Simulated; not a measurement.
# NaClO₄: X-ray emission and the states behind it

NaClO₄ in the tetragonal space group I4̄2m; a = 4.925 Å and c = 6.306 Å. Computed with PBEsol (a plane-wave cutoff of 420 eV and 8 × 8 × 8 k-points); the density of states was taken on 12 × 12 × 12 k-points. Each emission line was made from the density of states around the emitting atom, broadened by 0.3 eV (Gaussian, full width), by the core hole's lifetime and by 0.03 eV more for each eV of depth, for the lifetime of the hole that is left in the band, without transition matrix elements; energies count from the valence-band top, not from the core level.

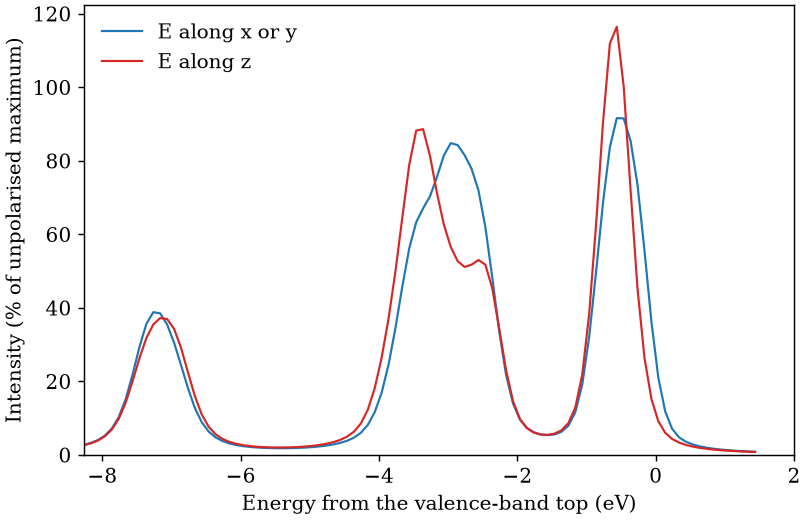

Peaks of over 60 % of a curve's maximum lie at −3.0 and −0.6 eV with E along x or y; −3.4 and −0.6 eV with E along z. The O K line shows p states of O, and light polarised along an axis picks the p orbitals that point along it. The difference between the curves is the anisotropy of these orbitals in the crystal.

The structure is taken as given: this run doesn't tell whether it is the form that the compound takes at room conditions.

Run time: 34 s on 2 threads of Arm Neoverse V2, shared host (SCF, bands and DOS, PBEsol, NaClO4, 6 atoms, k-mesh 8×8×8, cutoff 420 eV, dense mesh 12×12×12).
